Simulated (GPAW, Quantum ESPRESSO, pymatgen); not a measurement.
# How much do settings move the PBEsol cell of Na2Te?, part 2 of 2

The experiment: a structure determination of Na2Te (Inorganic Chemistry 31 2127 1992; from the Crystallography Open Database) gives coordinates of symmetry Fm-3m and, in the standard setting, a = 7.3000 Å; the temperature isn't stated. Of 1 other database entry left by a screen for date, conditions and known doubts (one for each paper, copies merged, outliers from papers on other subjects dropped), 1 agrees within 0.3 % on the edges; its volume differs by +0.6 %. The edges are given to two decimals, so volume errors under about 0.2 % aren't resolved. The calculations give a static lattice, without the thermal and zero-point expansion that the measured cell holds, so a cell somewhat smaller than measured can be the better one. Before PBEsol is judged against this, how far do numerical settings move its result?

Plane-wave DFT relaxations.

So far. Step 2 (PBEsol, the base run (Quantum ESPRESSO, GBRV 1.5 …): PBEsol: volume error -1.9 %. Step 3 (PBEsol, k-mesh 4×4×4): PBEsol, k-mesh 4×4×4: volume error -1.8 %, against -1.9 % for PBEsol; the edges move by 0.04 % at most.

**4. PBEsol, cutoff 735 eV**

Level of this step: DFT, PBEsol, plane waves, GBRV 1.5 ultrasoft potentials, scalar-relativistic, no spin, cell and ions relaxed at zero pressure, no thermal or zero-point expansion (Quantum ESPRESSO).

This run takes the base input with another plane-wave cutoff, for wavefunctions and density alike. Stress converges more slowly with the basis than energy does, so cells feel a low cutoff first.

The input, pw.in:

```
&control
  calculation = 'vc-relax'
  pseudo_dir = './'
  outdir = './tmp'
  disk_io = 'none'
  tstress = .true.
  tprnfor = .true.
  forc_conv_thr = 3.89e-04
  etot_conv_thr = 1.0e-4
  nstep = 60
/
&system
  ibrav = 0
  nat = 3
  ntyp = 2
  ecutwfc = 54
  ecutrho = 324
  occupations = 'smearing'
  smearing = 'fd'
  degauss = 0.00367
/
&electrons
  conv_thr = 1.5e-08
  mixing_beta = 0.4
  electron_maxstep = 120
/
&ions
/
&cell
  press_conv_thr = 0.15
/
ATOMIC_SPECIES
  Na 22.990 na_pbesol_v1.5.uspp.F.UPF
  Te 127.600 te_pbesol_v1.uspp.F.UPF
CELL_PARAMETERS angstrom
  0.00000000 3.65000000 3.65000000
  3.65000000 0.00000000 3.65000000
  3.65000000 3.65000000 0.00000000
ATOMIC_POSITIONS crystal
  Na 0.25000000 0.25000000 0.25000000
  Na 0.75000000 0.75000000 0.75000000
  Te 0.00000000 0.00000000 0.00000000
K_POINTS automatic
  8 8 8 0 0 0
```

Command:

```console
$ OMP_NUM_THREADS=1 mpirun -n 4 pw.x -nk 4 -in pw.in > pw.x.log
```

Log:

```text
[banner, memory and clock lines left out]
Program PWSCF v.7.5 starts

          URL

     Message from routine setup:
     using ibrav=0 with symmetry is DISCOURAGED, use correct ibrav instead

     G-vector sticks info

     bravais-lattice index     =            0
     lattice parameter (alat)  =       9.7545  a.u.
     unit-cell volume          =     656.3042 (a.u.)^3
     number of atoms/cell      =            3
[...]
Total force =     0.000000     Total SCF correction =     0.000000

     Computing stress (Cartesian axis) and pressure

          total   stress  (Ry/bohr**3)                   (kbar)     P=       -0.02
[...]
0.00000000  -0.00000013  -0.00000000            0.00       -0.02       -0.00
   0.00000000  -0.00000000  -0.00000013            0.00       -0.00       -0.02

     Message from routine punch:
     Nothing written, as per user request (disk_io='none')

     [... timings left out ...]
[key lines of the parts left out:]
!    total energy              =    -216.96186611 Ry
the Fermi energy is     2.8280 ev
convergence has been achieved in  10 iterations
```

Run time: 58 s. Hardware: 4 MPI ranks of Arm Neoverse V1, shared host; peak memory 0.47 GiB.

Conventional cell: a = 7.2538 Å (-0.63 %); volume 31.806 Å³ an atom.

PBEsol, cutoff 735 eV: volume error -1.9 %, against -1.9 % for PBEsol; the edges move by 0.00 % at most.

**5. PBEsol, cutoff 408 eV**

This run takes the base input with another plane-wave cutoff, for wavefunctions and density alike. Stress converges more slowly with the basis than energy does, so cells feel a low cutoff first.

pw.in, as its differences from that of step 4:

```diff
@@ -15,4 +15,4 @@
   ntyp = 2
-  ecutwfc = 54
-  ecutrho = 324
+  ecutwfc = 30
+  ecutrho = 180
   occupations = 'smearing'
```

Log:

```text
[banner, memory and clock lines left out]
Program PWSCF v.7.5 starts

          URL

     Message from routine setup:
     using ibrav=0 with symmetry is DISCOURAGED, use correct ibrav instead

     G-vector sticks info

     bravais-lattice index     =            0
     lattice parameter (alat)  =       9.7545  a.u.
     unit-cell volume          =     656.3042 (a.u.)^3
     number of atoms/cell      =            3
[...]
Total force =     0.000000     Total SCF correction =     0.000000

     Computing stress (Cartesian axis) and pressure

          total   stress  (Ry/bohr**3)                   (kbar)     P=      -18.52
[...]
-0.00000000  -0.00012587  -0.00000000           -0.00      -18.52       -0.00
  -0.00000000  -0.00000000  -0.00012587           -0.00       -0.00      -18.52

     Message from routine punch:
     Nothing written, as per user request (disk_io='none')

     [... timings left out ...]
[key lines of the parts left out:]
!    total energy              =    -216.94454548 Ry
the Fermi energy is     3.3482 ev
convergence has been achieved in  10 iterations
```

It took 25 s on 4 MPI ranks; peak memory 0.29 GiB; 1.7 min of CPU time.

Conventional cell: a = 7.0870 Å (-2.92 %); volume 29.662 Å³ an atom.

The last calculation, on a fresh basis, leaves -1.85 GPa. So large a residue means that the walk and the final basis disagree, and the cell can't be trusted at this setting.

PBEsol, cutoff 408 eV: volume error -8.5 %, against -1.9 % for PBEsol; the edges move by 2.30 % at most.

It is left out of the comparison.

**6. PBEsol, k-mesh 10×10×10**

This run takes the base input with another k-mesh, to see whether the cell has converged in Brillouin-zone sampling.

pw.in, as its differences from that of step 5:

```diff
@@ -15,4 +15,4 @@
   ntyp = 2
-  ecutwfc = 30
-  ecutrho = 180
+  ecutwfc = 40
+  ecutrho = 240
   occupations = 'smearing'
@@ -43,2 +43,2 @@
 K_POINTS automatic
-  8 8 8 0 0 0
+  10 10 10 0 0 0
```

Log:

```text
[banner, memory and clock lines left out]
Program PWSCF v.7.5 starts

          URL

     Message from routine setup:
     using ibrav=0 with symmetry is DISCOURAGED, use correct ibrav instead

     G-vector sticks info

     bravais-lattice index     =            0
     lattice parameter (alat)  =       9.7545  a.u.
     unit-cell volume          =     656.3042 (a.u.)^3
     number of atoms/cell      =            3
[...]
Total force =     0.000000     Total SCF correction =     0.000000

     Computing stress (Cartesian axis) and pressure

          total   stress  (Ry/bohr**3)                   (kbar)     P=        0.00
[...]
-0.00000000   0.00000002  -0.00000000           -0.00        0.00       -0.00
  -0.00000000  -0.00000000   0.00000002           -0.00       -0.00        0.00

     Message from routine punch:
     Nothing written, as per user request (disk_io='none')

     [... timings left out ...]
[key lines of the parts left out:]
!    total energy              =    -216.96149198 Ry
the Fermi energy is     2.8291 ev
convergence has been achieved in  10 iterations
```

It took 47 s on 4 MPI ranks; peak memory 0.36 GiB; 3.1 min of CPU time.

Conventional cell: a = 7.2536 Å (-0.64 %); volume 31.803 Å³ an atom.

PBEsol, k-mesh 10×10×10: volume error -1.9 %, against -1.9 % for PBEsol; the edges move by 0.00 % at most.

**7. Side by side**

```
                    run  Δa (%)  ΔV (%)  wall time
                 PBEsol   -0.64    -1.9       34 s
   PBEsol, k-mesh 4×4×4   -0.59    -1.8       15 s
  PBEsol, cutoff 735 eV   -0.63    -1.9       58 s
PBEsol, k-mesh 10×10×10   -0.64    -1.9       47 s
```

Quantum ESPRESSO times are on 4 MPI ranks of Arm Neoverse V1, shared host.

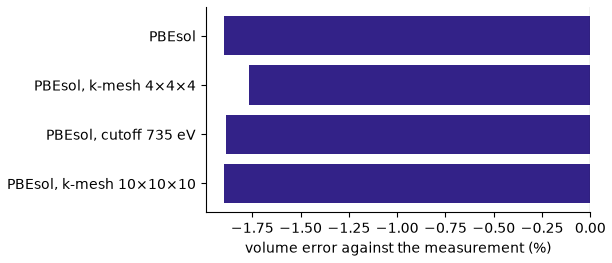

Volume error of each run; bars to the left are cells smaller than measured.

**8. Outcome**

| Property | Result |
| --- | --- |
| measured volume | 32.418 Å³ an atom |
| PBEsol, base settings | 31.803 Å³ an atom (-1.9 %) |
| range over the runs of the table | -1.9 to -1.8 % |

What this shows: Among the runs of the table, settings move the PBEsol volume by 0.1 points at most (PBEsol, k-mesh 4×4×4) and single edges by 0.04 %, against a volume error of -1.9 % in the base run. A denser mesh and a higher cutoff move no edge by more than 0.01 %. Thermal and zero-point motion add to the measured volume, from a few tenths of a percent in stiff or open networks to a few percent in soft salts, soft metals and crystals of the lightest elements. A static lattice lacks it, so the fair target lies below the measured volume, by an amount that wasn't calculated. The other entries differ from the reference by up to 0.6 % in volume. No run shown here has spin-orbit coupling, which can matter for elements this heavy. The series held 10 more runs that this account leaves out, of which 2 used unsound settings on purpose. Their results may lie outside the ranges given here.

[Logs are printed without paths, hosts, clocks, repeated set-up lines and the standing remarks that a program may print on its own settings, such as how far it seeks lower states.]

[Hosts, paths, dates, database ids (printed as entryN), source tags and the programs' standing remarks are cut or masked in the printed files.]

[Quantum ESPRESSO's closing line is left out.]
